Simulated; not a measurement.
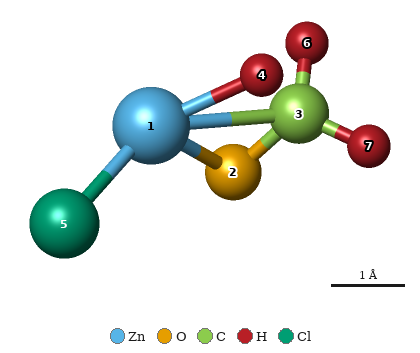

Fig. 1: The input geometry (ball-and-stick view, seen at a tilt; atoms are numbered from 1 in the order of the input). Sticks mark near contacts.

**Geometry relaxation, with input and output: CH3ClOZn**

CH3ClOZn, computed with RKS PBE0-D4/def2-SVP.

The input holds or restrains some coordinates. Figures and captions count atoms from 1; the log counts them from 0 in places.

The input:
```yaml
crystal:
  periodic: [false, false, false]
  atoms:
    - {symbol: Zn, position_ang: [-0.591800, 0.966400, 0.658400]}
    - {symbol: O, position_ang: [-0.135400, -0.866100, 0.702300]}
    - {symbol: C, position_ang: [0.135000, -0.775600, -0.562300]}
    - {symbol: H, position_ang: [0.106700, 0.694700, -0.897200]}
    - {symbol: Cl, position_ang: [-0.014300, 2.165600, 2.243700]}
    - {symbol: H, position_ang: [-0.633600, -1.073200, -1.280100]}
    - {symbol: H, position_ang: [1.133300, -1.111900, -0.864800]}
basis:
  gaussian: {orbitals: def2-SVP}
hamiltonian: {xc: pbe0, dispersion: d4}
relax: {f_tol: 0.04, max_steps: 150, escape_saddle: false, constraints: [{distance: [0, 3]}, {distance: [0, 1]}, {distance: [2, 3]}]}
```

Machine: 4 threads of Arm Neoverse V2, 23 GiB of memory available, shared host.

Command:
```bash
dft run in.yaml --threads 4 --pin off --events-out ev --progress --plain --max-ram 9574MiB
```

Output:
```
Functional definition: PBE0
  name "PBE0"
  cite "Adamo & Barone, J. Chem. Phys. 110, 6158 (1999) doi:10.1063/1.478522"
  cite "Perdew, Burke & Ernzerhof, Phys. Rev. Lett. 77, 3865 (1996) doi:10.1103/PhysRevLett.77.3865"
  parent pbe
  parameter a = 0.25
  parameter kappa = 0.804
  parameter beta = 0.06672455060314922
  exchange = (1 - a)*pbe_x(kappa = kappa, mu = beta*pi^2/3) + a*exact_x
  correlation = pbe_c(beta = beta)
957 factors; integrals over basis functions are off by at most 3.2e-4 eV
mean field evaluation 1: about -64040.3614 eV, gradient 5.8e1 eV
mean field evaluation 2: about -63984.9024 eV, gradient 1.5e2 eV
mean field evaluation 4: about -64046.8971 eV, gradient 1.1e1 eV
mean field evaluation 8: about -64047.1656 eV, gradient 6.4e-1 eV
mean field evaluation 16: about -64047.1666 eV, gradient 4.4e-5 eV
mean field -64047.16664665 eV, -2353.6899615356 hartree, gradient 4.4e-5 eV, S^2 0.000000; 0 other end points of the search recorded, 0 dependent functions left out
the calculation of the forces begins
reference -64047.16667933 eV, -2353.6899627366 hartree; 32, 32 occupied and 60, 60 virtual orbitals, 957 factors
relax step   1: F+E_penalty+E_count = -64047.27811969 eV  Δ(F+E_penalty+E_count) = +0.000e0 eV  max|allowed force component| = 8.757e-1 eV/Å  Δτ_max = 0.0000 Å  (29 SCF iters, accepted)
  distance Zn 0 - H 3 held at 1.726735 Å   reaction = -4.1759e-1 eV/Å
  distance Zn 0 - O 1 held at 1.888990 Å   reaction = -1.4086e-1 eV/Å
  distance C 2 - H 3 held at 1.508224 Å   reaction = +8.9476e-1 eV/Å
these checks for a lower state are left out or cut short: starts, cluster_reference, orbital_swaps, neighbouring_geometries, increment
957 factors; integrals over basis functions are off by at most 3.6e-4 eV
mean field -64047.47342151 eV, -2353.7012353038 hartree, gradient 1.0e-5 eV, S^2 0.000000; 0 other end points of the search recorded, 0 dependent functions left out
the calculation of the forces begins
reference -64047.47345402 eV, -2353.7012364984 hartree; 32, 32 occupied and 60, 60 virtual orbitals, 957 factors
relax step   2: F+E_penalty+E_count = -64047.58155844 eV  Δ(F+E_penalty+E_count) = -3.034e-1 eV  max|allowed force component| = 6.837e-1 eV/Å  Δτ_max = 0.1761 Å  (33 SCF iters, accepted)
  distance Zn 0 - H 3 held at 1.726735 Å   reaction = -6.8925e-1 eV/Å
  distance Zn 0 - O 1 held at 1.888990 Å   reaction = -5.1279e-1 eV/Å
  distance C 2 - H 3 held at 1.508224 Å   reaction = +1.1755e0 eV/Å
these checks for a lower state are left out or cut short: starts, cluster_reference, orbital_swaps, neighbouring_geometries, increment
957 factors; integrals over basis functions are off by at most 3.6e-4 eV
mean field evaluation 32: about -64047.5883 eV, gradient 1.3e-5 eV
mean field -64047.58830487 eV, -2353.7054571893 hartree, gradient 1.3e-5 eV, S^2 0.000000; 0 other end points of the search recorded, 0 dependent functions left out
the calculation of the forces begins
reference -64047.58833759 eV, -2353.7054583918 hartree; 32, 32 occupied and 60, 60 virtual orbitals, 957 factors
relax step   3: F+E_penalty+E_count = -64047.69440820 eV  Δ(F+E_penalty+E_count) = -1.128e-1 eV  max|allowed force component| = 6.201e-1 eV/Å  Δτ_max = 0.1976 Å  (31 SCF iters, accepted)
  distance Zn 0 - H 3 held at 1.726735 Å   reaction = -9.3720e-1 eV/Å
  distance Zn 0 - O 1 held at 1.888990 Å   reaction = -4.9770e-1 eV/Å
  distance C 2 - H 3 held at 1.508224 Å   reaction = +1.2081e0 eV/Å
these checks for a lower state are left out or cut short: starts, cluster_reference, orbital_swaps, neighbouring_geometries, increment
957 factors; integrals over basis functions are off by at most 3.3e-4 eV
mean field -64047.63280837 eV, -2353.7070926630 hartree, gradient 1.2e-5 eV, S^2 0.000000; 0 other end points of the search recorded, 0 dependent functions left out
the calculation of the forces begins
reference -64047.63284158 eV, -2353.7070938831 hartree; 32, 32 occupied and 60, 60 virtual orbitals, 957 factors
relax step   4: F+E_penalty+E_count = -64047.73949346 eV  Δ(F+E_penalty+E_count) = -4.509e-2 eV  max|allowed force component| = 1.357e0 eV/Å  Δτ_max = 0.1755 Å  (31 SCF iters, accepted)
  distance Zn 0 - H 3 held at 1.726735 Å   reaction = -7.8777e-1 eV/Å
  distance Zn 0 - O 1 held at 1.888990 Å   reaction = +8.9919e-2 eV/Å
  distance C 2 - H 3 held at 1.508224 Å   reaction = +1.4521e0 eV/Å
these checks for a lower state are left out or cut short: starts, cluster_reference, orbital_swaps, neighbouring_geometries, increment
957 factors; integrals over basis functions are off by at most 3.3e-4 eV
mean field -64047.65164897 eV, -2353.7077850422 hartree, gradient 1.3e-5 eV, S^2 0.000000; 0 other end points of the search recorded, 0 dependent functions left out
the calculation of the forces begins
reference -64047.65168174 eV, -2353.7077862462 hartree; 32, 32 occupied and 60, 60 virtual orbitals, 957 factors
relax step   5: F+E_penalty+E_count = -64047.75809466 eV  Δ(F+E_penalty+E_count) = -1.860e-2 eV  max|allowed force component| = 5.865e-1 eV/Å  Δτ_max = 0.0872 Å  (31 SCF iters, accepted)
  distance Zn 0 - H 3 held at 1.726735 Å   reaction = -7.9383e-1 eV/Å
  distance Zn 0 - O 1 held at 1.888990 Å   reaction = -1.3304e-1 eV/Å
  distance C 2 - H 3 held at 1.508224 Å   reaction = +1.6448e0 eV/Å
these checks for a lower state are left out or cut short: starts, cluster_reference, orbital_swaps, neighbouring_geometries, increment
957 factors; integrals over basis functions are off by at most 3.3e-4 eV
mean field -64047.65797352 eV, -2353.7080174650 hartree, gradient 2.1e-5 eV, S^2 0.000000; 0 other end points of the search recorded, 0 dependent functions left out
the calculation of the forces begins
reference -64047.65800644 eV, -2353.7080186748 hartree; 32, 32 occupied and 60, 60 virtual orbitals, 957 factors
relax step   6: F+E_penalty+E_count = -64047.76442824 eV  Δ(F+E_penalty+E_count) = -6.334e-3 eV  max|allowed force component| = 3.626e-2 eV/Å  Δτ_max = 0.0387 Å  (32 SCF iters, accepted)
  distance Zn 0 - H 3 held at 1.726735 Å   reaction = -8.0737e-1 eV/Å
  distance Zn 0 - O 1 held at 1.888990 Å   reaction = -5.0624e-2 eV/Å
  distance C 2 - H 3 held at 1.508224 Å   reaction = +1.5102e0 eV/Å
957 factors; integrals over basis functions are off by at most 3.3e-4 eV
mean field evaluation 64: about -64047.6580 eV, gradient 8.0e-2 eV
```

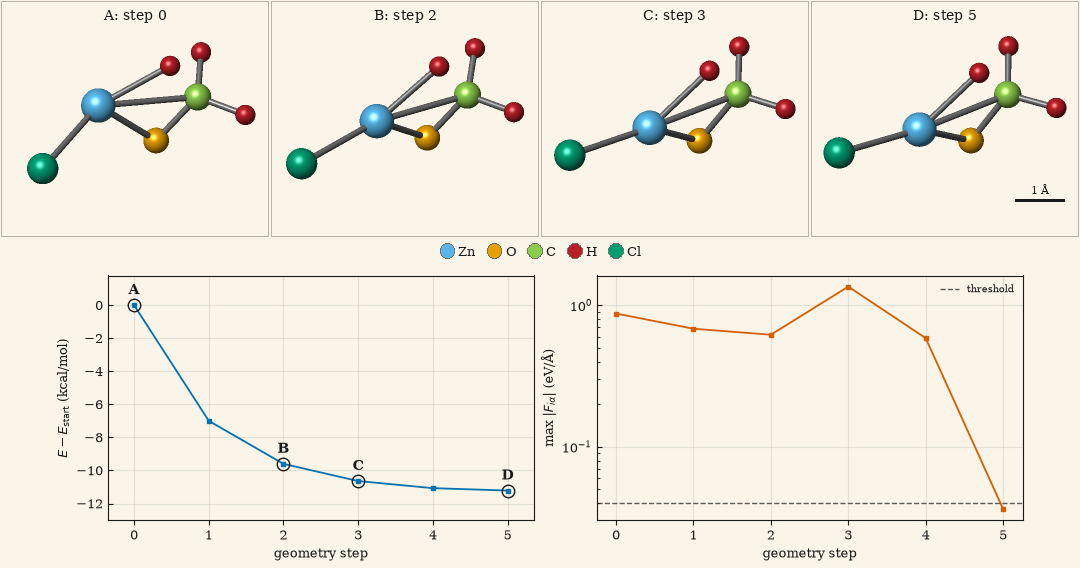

Fig. 2: Frames of the restrained relaxation (ball-and-stick view, seen at a tilt) above the curves, on which the letters mark them (the first geometry is step 0 here and step 1 in the log).

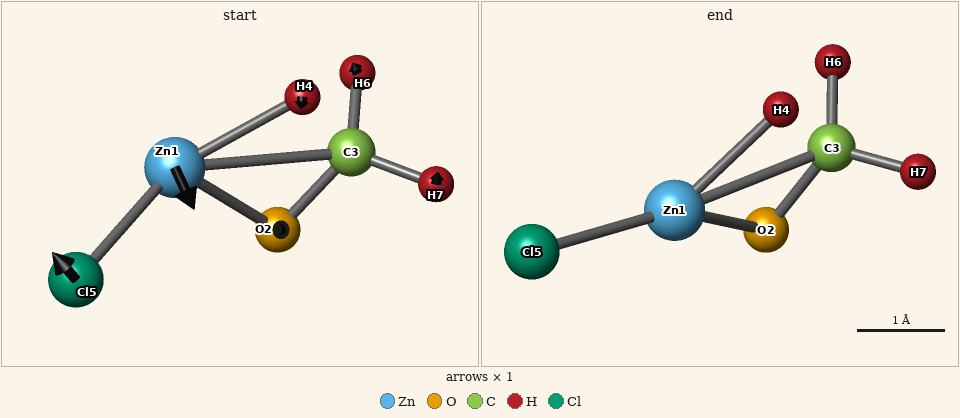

Fig. 3: Before (left) and after (right) the restrained relaxation, at one scale (ball-and-stick view, seen at a tilt). The black arrows give the displacements, at true length. The energy falls by 11.2 kcal/mol in 5 geometry steps. Largest force component: 0.88 eV/Å at the start, 0.036 eV/Å at the end. The largest move after the best rigid fit is that of Zn1, 0.55 Å. By element the largest moves are Zn 0.55 Å, Cl 0.45 Å, O 0.24 Å, H 0.15 Å, C 0.08 Å. Among the contacts that change: Zn1–Cl5 2.070 → 2.111 Å, Zn1–C3 2.248 → 2.211 Å, O2–C3 1.296 → 1.325 Å, C3–H6 1.093 → 1.110 Å. Among the angles that change: O2–Zn1–Cl5 118.5° → 152.3°, C3–Zn1–Cl5 140.8° → 171.0°, Zn1–C3–H7 133.0° → 120.4°. (Atoms are counted from 1 in the order of the input.)

```
mean field -64047.65797352 eV, -2353.7080174650 hartree, gradient 2.1e-5 eV, S^2 0.000000; 1 other end points of the search recorded, 0 dependent functions left out
the calculation of the forces begins
reference -64047.65800644 eV, -2353.7080186748 hartree; 32, 32 occupied and 60, 60 virtual orbitals, 957 factors
Total energy: -64047.76446116 eV, -2353.7119308136 hartree
Atom 0 at    -0.143495     0.775856     0.923676 Å, force    -0.147669     0.106380     0.798183 eV/Å
Atom 1 at    -0.195012    -1.094957     0.667377 Å, force     0.002535    -0.034018    -0.032539 eV/Å
Atom 2 at     0.073700    -0.811995    -0.599231 Å, force     0.104988     1.462549    -0.151993 eV/Å
Atom 3 at     0.185475     0.682486    -0.768860 Å, force     0.043041    -1.576317    -0.619606 eV/Å
Atom 4 at    -0.277770     2.500735     2.132722 Å, force    -0.001486    -0.015596    -0.010827 eV/Å
Atom 5 at    -0.718797    -0.978410    -1.358020 Å, force     0.005338     0.026392     0.011785 eV/Å
Atom 6 at     1.075800    -1.073816    -0.997664 Å, force    -0.006747     0.030609     0.004996 eV/Å
Dipole moment:     0.107937    -0.188579    -0.615736 e Å
```

Trajectory as extended XYZ (Å, eV, eV/Å), 6 frames, from step=1 to step=6:
```
7
Properties=species:S:1:pos:R:3:forces:R:3 step=1 energy=-64047.27812
Zn   -0.5918    0.9664    0.6584    0.3160  -0.2112   0.2220
O    -0.1354   -0.8661    0.7023   -0.4512  -0.7818   0.6278
C     0.1350   -0.7756   -0.5623   -0.1811   0.9326   0.1329
H     0.1067    0.6947   -0.8972    0.2151  -1.0460  -0.6016
Cl   -0.0143    2.1656    2.2437   -0.0801   0.8757   0.5991
H    -0.6336   -1.0732   -1.2801   -0.3323  -0.0588  -0.5566
H     1.1333   -1.1119   -0.8648    0.5137   0.2896  -0.4236
7
Properties=species:S:1:pos:R:3:forces:R:3 step=2 energy=-64047.58156
Zn   -0.4434    0.9022    0.7282    0.4148   0.5671   1.0419
O    -0.2212   -0.9733    0.6944   -0.1231  -0.6500   0.0341
C     0.1057   -0.8243   -0.5625   -0.0628   1.3749  -0.4572
H     0.0793    0.6461   -0.8975    0.1803  -0.9530  -0.2930
Cl   -0.0444    2.3339    2.2752   -0.2877  -0.1090  -0.3929
H    -0.6328   -1.0617   -1.3573    0.0766  -0.2299   0.0268
H     1.1566   -1.0230   -0.8805   -0.1981  -0.0001   0.0403
7
Properties=species:S:1:pos:R:3:forces:R:3 step=3 energy=-64047.69441
Zn   -0.2712    0.8521    0.8111    0.0880   0.8155   1.3142
O    -0.2634   -1.0312    0.6646   -0.0092  -0.2629   0.1119
C     0.0795   -0.8159   -0.5848    0.0173   1.0495  -0.6593
H     0.0783    0.6652   -0.8696    0.1350  -1.2808  -0.3670
Cl   -0.1203    2.4460    2.2757   -0.1446  -0.5233  -0.6201
H    -0.6337   -1.1026   -1.3928    0.0557   0.1324   0.1117
H     1.1307   -1.0137   -0.9042   -0.1421   0.0697   0.1085
7
Properties=species:S:1:pos:R:3:forces:R:3 step=4 energy=-64047.73949
Zn   -0.1504    0.8002    0.8876   -0.1446  -0.0587   0.7908
O    -0.2142   -1.0772    0.6882    0.2514   0.1822  -1.1472
C     0.0750   -0.8133   -0.6079   -0.1585   1.5026   1.1663
H     0.1630    0.6792   -0.8062    0.0603  -1.6168  -0.5469
Cl   -0.2542    2.4674    2.1642   -0.0097   0.1336   0.0287
H    -0.7073   -0.9997   -1.3589   -0.1126  -0.0683  -0.1750
H     1.0881   -1.0566   -0.9671    0.1136  -0.0747  -0.1167
7
Properties=species:S:1:pos:R:3:forces:R:3 step=5 energy=-64047.75809
Zn   -0.1470    0.7527    0.9495   -0.1399   0.1680   0.7635
O    -0.1893   -1.1131    0.6572   -0.1197  -0.2182   0.5328
C     0.0726   -0.8179   -0.5945    0.2134   1.7118  -0.7478
H     0.1900    0.6784   -0.7424    0.0367  -1.5263  -0.6578
Cl   -0.2784    2.5208    2.0996   -0.0050  -0.0751   0.0015
H    -0.7214   -0.9586   -1.3603    0.0250  -0.0255   0.0681
H     1.0734   -1.0623   -1.0091   -0.0105  -0.0346   0.0396
7
Properties=species:S:1:pos:R:3:forces:R:3 step=6 energy=-64047.76443
Zn   -0.1435    0.7759    0.9237   -0.1477   0.1064   0.7982
O    -0.1950   -1.0950    0.6674    0.0025  -0.0340  -0.0325
C     0.0737   -0.8120   -0.5992    0.1050   1.4625  -0.1520
H     0.1855    0.6825   -0.7689    0.0430  -1.5763  -0.6196
Cl   -0.2778    2.5007    2.1327   -0.0015  -0.0156  -0.0108
H    -0.7188   -0.9784   -1.3580    0.0053   0.0264   0.0118
H     1.0758   -1.0738   -0.9977   -0.0067   0.0306   0.0050
```

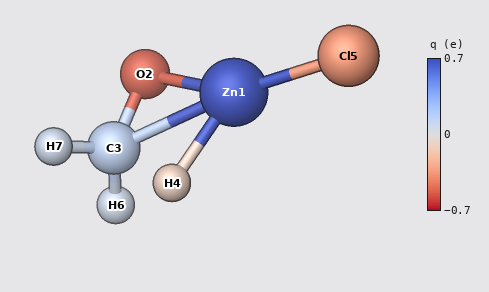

Fig. 4: Mulliken charges, as the colour of each atom (ball-and-stick view, seen at a tilt; atoms are numbered from 1 in the order of the input). By element: Zn +0.67, O −0.53, C +0.14, H −0.10 to +0.08 and Cl −0.34 e.

Results in brief:

| quantity | value |
| --- | --- |
| outcome | converged under the restraints of the input |
| total energy | −64047.7645 eV |
| mean-field energy | −64047.6580 eV |
| dispersion energy | −0.1065 eV |
| SCF solution under orbital rotations | stable |
| largest force (length of the vector) at the end, held atoms and coordinates included | 1.694 eV/Å |
| dipole moment | 3.14 D |
| wall time | 8.5 s (CPU time 30 s) |
| peak memory | 0.2 GiB |
